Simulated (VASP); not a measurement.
Geometry relaxation of MnS (part 1 of 2)

MnS (4 atoms in the cell), computed with Kohn-Sham DFT of a periodic cell, PBEsol, VASP PAW PBE potentials, recommended, spin-polarised (VASP 6.6.1).

The structure derives from an entry of the Crystallography Open Database.

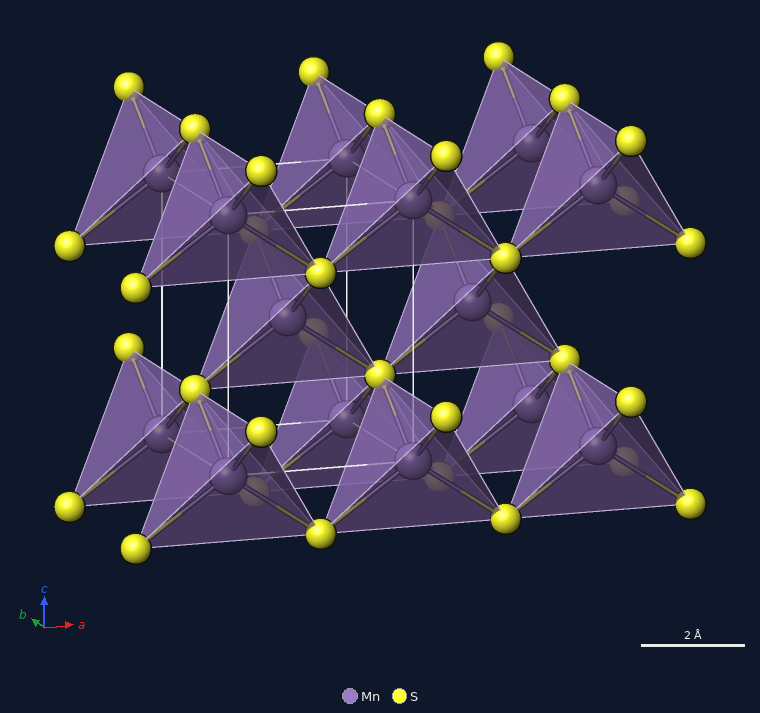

Fig. 1: The input geometry (polyhedral view of the cell of the calculation, repeated 2 × 1 × 1, seen slightly off an axis; polyhedra are completed across the faces of the cell).

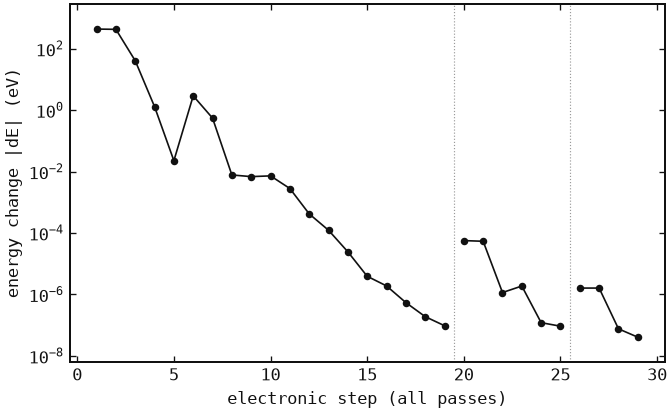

Fig. 2: Convergence of the self-consistent field: energy change |dE| against the electronic step. Each stretch between dotted lines is the SCF of one geometry step of a relaxation. The 3 ionic steps take 4 to 19 electronic steps each. The density is held fixed in the first few steps, and dE rises again when its update begins.

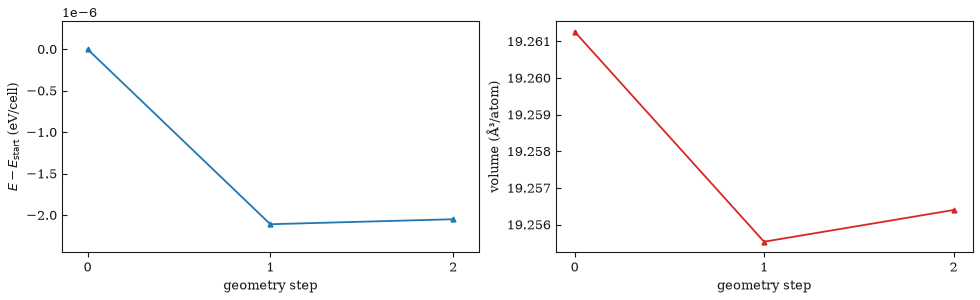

Fig. 3: Progress of the relaxation, step by step (steps are counted from 0). No atom moves by more than 0.005 Å. The cell stays as it was. The space group stays I-4m2 (No. 119). The energy falls by next to nothing (0.0 meV per cell of the calculation) in 2 geometry steps. All forces vanish by symmetry, so only the cell relaxes.

The input that produced these results follows, with the program's output.

INCAR:
```
PREC = Accurate
ENCUT = 700
EDIFF = 1E-7
ISMEAR = 0
SIGMA = 0.02
LREAL = F
LASPH = T
NELM = 120
ALGO = Fast
ISIF = 3
LWAVE = F
LCHARG = F
ISPIN = 2
MAGMOM = 5 -5 0 0
LORBIT = 11
LMAXMIX = 4
GGA = PS
IBRION = 2
NSW = 80
EDIFFG = -0.002
```

KPOINTS:
```
Automatic mesh
0
Gamma
  8 8 6
```

POSCAR:
```
MnS                                     
1.0
    0.0000000000      2.7134917070     -2.7134917070
    0.0000000000      2.7134917070      2.7134917070
    5.2318794386     -0.0000000000      0.0000000000
  Mn              S             
     2     2
Direct
     0.0000000000000000    0.0000000000000000    0.0000000000000000
     0.5000000000000000    0.5000000000000000    0.5000000000000000
     0.0000000000000000    0.5000000000000000    0.2500000000000000
     0.5000000000000000    0.0000000000000000    0.7500000000000000
```

Launched with:
```bash
cat potpaw_PBE.64/Mn_pv/POTCAR potpaw_PBE.64/S/POTCAR > POTCAR
mpirun -np 1 vasp_std > vasp.out
```

OSZICAR:
```
N       E                     dE             d eps       ncg     rms          rms(c)
DAV:   1     0.435706120614E+03    0.43571E+03   -0.24722E+04  5584   0.216E+03
DAV:   2     0.916719109608E+01   -0.42654E+03   -0.42150E+03  5520   0.533E+02
DAV:   3    -0.313915584407E+02   -0.40559E+02   -0.39926E+02  7936   0.149E+02
DAV:   4    -0.326873892611E+02   -0.12958E+01   -0.12951E+01  6402   0.255E+01
DAV:   5    -0.327099363349E+02   -0.22547E-01   -0.22544E-01  6909   0.421E+00    0.188E+01
RMM:   6    -0.297961975797E+02    0.29137E+01   -0.24831E+01  5658   0.409E+01    0.151E+01
RMM:   7    -0.303454686801E+02   -0.54927E+00   -0.46275E+00  5973   0.138E+01    0.928E+00
RMM:   8    -0.303377314796E+02    0.77372E-02   -0.75913E-01  5724   0.593E+00    0.473E+00
RMM:   9    -0.303309008912E+02    0.68306E-02   -0.31252E-01  5520   0.477E+00    0.162E+00
RMM:  10    -0.303236791098E+02    0.72218E-02   -0.89400E-02  5539   0.255E+00    0.701E-01
RMM:  11    -0.303264793134E+02   -0.28002E-02   -0.31570E-02  5910   0.848E-01    0.239E-01
RMM:  12    -0.303268976229E+02   -0.41831E-03   -0.40780E-03  6483   0.418E-01    0.147E-01
RMM:  13    -0.303270203137E+02   -0.12269E-03   -0.11524E-03  6304   0.191E-01    0.729E-02
RMM:  14    -0.303270446435E+02   -0.24330E-04   -0.20868E-04  6002   0.101E-01    0.315E-02
RMM:  15    -0.303270485331E+02   -0.38896E-05   -0.74043E-05  6500   0.522E-02    0.139E-02
RMM:  16    -0.303270504203E+02   -0.18872E-05   -0.17858E-05  6610   0.234E-02    0.720E-03
RMM:  17    -0.303270509619E+02   -0.54162E-06   -0.39871E-06  5632   0.116E-02    0.412E-03
RMM:  18    -0.303270507733E+02    0.18865E-06   -0.83558E-07  4953   0.701E-03    0.214E-03
RMM:  19    -0.303270506778E+02    0.95481E-07   -0.48064E-07  4562   0.392E-03
   1 F= -.30327051E+02 E0= -.30327051E+02  d E =-.303271E+02  mag=    -0.0000
       N       E                     dE             d eps       ncg     rms          rms(c)
DAV:   1    -0.303271071574E+02   -0.56384E-04   -0.10059E-03  6507   0.404E-01    0.722E-02
RMM:   2    -0.303270535380E+02    0.53619E-04   -0.35809E-04  5599   0.177E-01    0.669E-02
RMM:   3    -0.303270546863E+02   -0.11482E-05   -0.45253E-05  6070   0.413E-02    0.135E-02
RMM:   4    -0.303270528159E+02    0.18704E-05   -0.86283E-06  5606   0.195E-02    0.674E-03
RMM:   5    -0.303270526959E+02    0.11993E-06   -0.37483E-06  5381   0.977E-03    0.423E-03
RMM:   6    -0.303270527880E+02   -0.92091E-07   -0.72130E-07  4906   0.671E-03
   2 F= -.30327053E+02 E0= -.30327053E+02  d E =-.211025E-05  mag=     0.0000
       N       E                     dE             d eps       ncg     rms          rms(c)
DAV:   1    -0.303270543006E+02   -0.16046E-05   -0.22849E-05  6696   0.605E-02    0.115E-02
RMM:   2    -0.303270526950E+02    0.16055E-05   -0.11526E-05  5579   0.312E-02    0.113E-02
RMM:   3    -0.303270527706E+02   -0.75526E-07   -0.13801E-06  5047   0.727E-03    0.232E-03
RMM:   4    -0.303270527302E+02    0.40404E-07   -0.22164E-07  3581   0.309E-03
   3 F= -.30327053E+02 E0= -.30327053E+02  d E =-.205238E-05  mag=    -0.0000
```

Parts of OUTCAR:
```
PREC = Accurate
   ENCUT = 700
   EDIFF = 1E-7
   ISMEAR = 0
   LREAL = F
   LASPH = T
   NELM = 120
   ISIF = 3
   ISPIN = 2
   LORBIT = 11
   GGA = PS
   IBRION = 2
   NSW = 80
   EDIFFG = -0.002

 ion  position               nearest neighbor table
   1  0.000  0.000  0.000-   3 2.32   4 2.32   3 2.32   4 2.32
   2  0.500  0.500  0.500-   3 2.32   4 2.32   4 2.32   3 2.32
   3  0.000  0.500  0.250-   1 2.32   2 2.32   1 2.32   2 2.32
   4  0.500  0.000  0.750-   1 2.32   2 2.32   2 2.32   1 2.32

  LATTYP: Found a simple tetragonal cell.
 ALAT       =     3.8374567734
 C/A-ratio  =     1.3633715629

  Lattice vectors:

 A1 = (   0.0000000000,   2.7134917070,  -2.7134917070)
 A2 = (   0.0000000000,   2.7134917070,   2.7134917070)
 A3 = (   5.2318794386,   0.0000000000,   0.0000000000)

Analysis of symmetry for initial positions (statically):
=====================================================================
 Subroutine PRICEL returns following result:

  LATTYP: Found a body centered tetragonal cell.
 ALAT       =     3.8374567734
 C/A-ratio  =     1.3633715629

  Lattice vectors:

 A1 = (  -2.6159397193,  -2.7134917070,   0.0000000000)
 A2 = (  -2.6159397193,   2.7134917070,   0.0000000000)
 A3 = (   2.6159397193,   0.0000000000,  -2.7134917070)

   2 primitive cells build up your supercell.

 Routine SETGRP: Setting up the symmetry group for a
 simple tetragonal supercell.

 Subroutine GETGRP returns: Found  8 space group operations
 (whereof  8 operations were pure point group operations)
 out of a pool of 16 trial point group operations.

The static configuration has the point symmetry D_2d.

Analysis of symmetry for dynamics (positions and initial velocities):
=====================================================================
 Subroutine PRICEL returns following result:

  LATTYP: Found a body centered tetragonal cell.
 ALAT       =     3.8374567734
 C/A-ratio  =     1.3633715629

  Lattice vectors:

 A1 = (  -2.6159397193,  -2.7134917070,   0.0000000000)
 A2 = (  -2.6159397193,   2.7134917070,   0.0000000000)
 A3 = (   2.6159397193,   0.0000000000,  -2.7134917070)

   2 primitive cells build up your supercell.

 Routine SETGRP: Setting up the symmetry group for a
 simple tetragonal supercell.

 Subroutine GETGRP returns: Found  8 space group operations
 (whereof  8 operations were pure point group operations)
 out of a pool of 16 trial point group operations.

The dynamic configuration has the point symmetry D_2d.

Analysis of structural, dynamic, and magnetic symmetry:
=====================================================================
 Subroutine PRICEL returns following result:

  LATTYP: Found a body centered tetragonal cell.
 ALAT       =     3.8374567734
 C/A-ratio  =     1.3633715629

  Lattice vectors:

 A1 = (  -2.6159397193,  -2.7134917070,   0.0000000000)
 A2 = (  -2.6159397193,   2.7134917070,   0.0000000000)
 A3 = (   2.6159397193,   0.0000000000,  -2.7134917070)

   2 primitive cells build up your supercell.

 Routine SETGRP: Setting up the symmetry group for a
 simple tetragonal supercell.

 Subroutine GETGRP returns: Found  8 space group operations
 (whereof  8 operations were pure point group operations)
 out of a pool of 16 trial point group operations.

The overall configuration has the point symmetry D_2d.

 Subroutine INISYM returns: Found  8 space group operations
 (whereof  8 operations are pure point group operations),
 and found     2 'primitive' translations

----------------------------------------------------------------------------------------

                                     Primitive cell

  volume of cell :      38.5225

  direct lattice vectors                    reciprocal lattice vectors
    -2.615939719 -2.713491707  0.000000000    -0.191135903 -0.184264429 -0.184264429
    -2.615939719  2.713491707  0.000000000    -0.191135903  0.184264429 -0.184264429
     2.615939719  0.000000000 -2.713491707     0.000000000  0.000000000 -0.368528858

  length of vectors
     3.769108364  3.769108364  3.769108364     0.323171306  0.323171306  0.368528858

  position of ions in fractional coordinates (direct lattice)
     0.000000000  0.000000000  0.000000000
     0.250000000  0.750000000  0.500000000

  ion indices of the primitive-cell ions
   primitive index   ion index
                 1           1
                 2           3

----------------------------------------------------------------------------------------

 KPOINTS: Automatic mesh

Automatic generation of k-mesh.
 Grid dimensions read from file:
 generate k-points for:    8    8    6

 Generating k-lattice:

  Cartesian coordinates                     Fractional coordinates (reciprocal lattice)
     0.000000000  0.023033054 -0.023033054     0.125000000  0.000000000  0.000000000
     0.000000000  0.023033054  0.023033054     0.000000000  0.125000000  0.000000000
     0.031855984  0.000000000  0.000000000     0.000000000  0.000000000  0.166666667

  Length of vectors
     0.032573657  0.032573657  0.031855984

  Shift w.r.t. Gamma in fractional coordinates (k-lattice)
     0.000000000  0.000000000  0.000000000

 Subroutine IBZKPT returns following result:
 ===========================================

 Found     60 irreducible k-points:

 Following reciprocal coordinates:
            Coordinates               Weight
  0.000000  0.000000  0.000000      1.000000
  0.125000  0.000000  0.000000      4.000000
  0.250000  0.000000  0.000000      4.000000
  0.375000  0.000000  0.000000      4.000000
  0.500000  0.000000  0.000000      2.000000
  0.125000  0.125000  0.000000      4.000000
  0.250000  0.125000  0.000000      8.000000
  0.375000  0.125000  0.000000      8.000000
  0.500000  0.125000  0.000000      4.000000
  0.250000  0.250000  0.000000      4.000000
  0.375000  0.250000  0.000000      8.000000
  0.500000  0.250000  0.000000      4.000000
  0.375000  0.375000  0.000000      4.000000
  0.500000  0.375000  0.000000      4.000000
  0.500000  0.500000  0.000000      1.000000
  0.000000  0.000000  0.166667      2.000000
  0.125000  0.000000  0.166667      8.000000
  0.250000  0.000000  0.166667      8.000000
  0.375000  0.000000  0.166667      8.000000
  0.500000  0.000000  0.166667      4.000000
  0.125000  0.125000  0.166667      8.000000
  0.250000  0.125000  0.166667     16.000000
  0.375000  0.125000  0.166667     16.000000
  0.500000  0.125000  0.166667      8.000000
 [... further k-points ...]
   k-points           NKPTS =     60   k-points in BZ     NKDIM =     60   number of bands    NBANDS=     23
   number of dos      NEDOS =    301   number of ions     NIONS =      4
   total plane-waves  NPLWV =  62208
   dimension x,y,z NGX =    36 NGY =   36 NGZ =   48
   dimension x,y,z NGXF=    72 NGYF=   72 NGZF=   96
   ions per type =               2   2
   NGX,Y,Z   is equivalent  to a cutoff of  15.60, 15.60, 15.25 a.u.
   NGXF,Y,Z  is equivalent  to a cutoff of  31.19, 31.19, 30.50 a.u.
 SYSTEM =  unknown system
   PREC   = accura    normal or accurate (medium, high low for compatibility)
   ISTART =      0    job   : 0-new  1-cont  2-samecut
   ICHARG =      2    charge: 1-file 2-atom 10-const
   ISPIN  =      2    spin polarized calculation?
   LNONCOLLINEAR =      F non collinear calculations
   LSORBIT =      F    spin-orbit coupling
   LASPH  =      T    aspherical Exc in radial PAW
   ENCUT  =  700.0 eV  51.45 Ry    7.17 a.u.   8.28  8.28 11.29*2*pi/ulx,y,z
   NELM   =    120;   NELMIN=  2; NELMDL= -5     # of ELM steps
   EDIFF  = 0.1E-06   stopping-criterion for ELM
   LREAL  =      F    real-space projection
   EDIFFG = -.2E-02   stopping-criterion for IOM
   NSW    =     80    number of steps for IOM
   IBRION =      2    ionic relax: 0-MD 1-quasi-New 2-CG
   NFREE  =      1    steps in history (QN), initial steepest desc. (CG)
   ISIF   =      3    stress and relaxation
   ISYM   =      2    0-nonsym 1-usesym 2-fastsym
   POTIM  = 0.5000    time-step for ionic-motion
   TEBEG  =    0.0;   TEEND  =   0.0 temperature during run
   PSTRESS=    0.0 pullay stress
   NELECT =      38.0000    total number of electrons
   NUPDOWN=      -1.0000    fix difference up-down
   EMIN   =  10.00;   EMAX   =-10.00  energy-range for DOS
   EFERMI =   0.00;   METHOD = LEGACY
   ISMEAR =     0;   SIGMA  =   0.02  broadening in eV -4-tet -1-fermi 0-gaus
   EFERMI_NEDOS =   21; number of points for ismear=-14 and -15
   IALGO  =     68    algorithm
   IMIX   =      4    mixing-type and parameters
     AMIX     =   0.40;   BMIX     =  1.00
     AMIX_MAG =   1.60;   BMIX_MAG =  1.00
  volume/ion in A,a.u.               =      19.26       129.98
  Fermi-wavevector in a.u.,A,eV,Ry     =   1.293464  2.444293 22.763227  1.673050
  Thomas-Fermi vector in A             =   2.425108
   LORBIT       =     11    0 simple, 1 ext, 2 COOP (PROOUT), +10 PAW based schemes
   GGA     = PS    functional components
   LHFCALC =     F    Hartree Fock is set to
   AEXX    =    0.0000 exact exchange contribution
   IVDW    =     0    specifies the selected vdW correction
   LEPSILON=     F    determine dielectric tensor
   LRPA    =     F    only Hartree local field effects (RPA)
 conjugate gradient relaxation of ions
 spin polarized calculation
 RMM-DIIS sequential band-by-band and
 Gauss-broadening in eV      SIGMA  =   0.02
  energy-cutoff  :      700.00
  volume of cell :       77.05
 maximum number of plane-waves:      3278
 NGX is ok and might be reduce to    36
   NGX = 17   NGY = 17   NGZ = 23

--------------------------------------- Ionic step        1  -------------------------------------------

 number of electron      37.9999998 magnetization      -0.0000000

 number of electron      37.9999998 magnetization       0.0000000

 Free energy of the ion-electron system (eV)
  ---------------------------------------------------
  ext. energy  EPLUGINS =         0.00000000
  ---------------------------------------------------
  free energy    TOTEN  =       -30.32705068 eV

  energy without entropy =      -30.32705068  energy(sigma->0) =      -30.32705068

------------------------ aborting loop because EDIFF is reached ----------------------------------------

  FORCE on cell =-STRESS in cart. coord.  units (eV):
  Direction    XX          YY          ZZ          XY          YZ          ZX
  --------------------------------------------------------------------------------------
  -------------------------------------------------------------------------------------
  Total       -0.0122298     -0.0062173     -0.0062173      0.0000000      0.0000000     -0.0000000
  in kB       -0.2543237     -0.1292900     -0.1292900      0.0000000      0.0000000     -0.0000000
  external PRESSURE =      -0.1709679 kB  Pullay stress =       0.0000000 kB

 VOLUME and BASIS-vectors are now :
 -----------------------------------------------------------------------------
  energy-cutoff  :      700.00
  volume of cell :       77.05
      direct lattice vectors                 reciprocal lattice vectors
     0.000000000  2.713491707 -2.713491707     0.000000000  0.184264429 -0.184264429
     0.000000000  2.713491707  2.713491707     0.000000000  0.184264429  0.184264429
     5.231879439  0.000000000  0.000000000     0.191135903  0.000000000  0.000000000

 POSITION                                       TOTAL-FORCE (eV/Angst)
 -----------------------------------------------------------------------------------
      0.00000      0.00000      0.00000         0.000000      0.000000     -0.000000
      2.61594      2.71349      0.00000        -0.000000      0.000000     -0.000000
      1.30797      1.35675      1.35675         0.000000     -0.000000      0.000000
      3.92391      1.35675     -1.35675         0.000000     -0.000000      0.000000
```

The PBEsol cell relaxation behind this (4 atoms in its input) took 6.7 min of wall time on one MPI rank of Intel Xeon Platinum 8488C (Sapphire Rapids). The host was shared, so the time is rough.
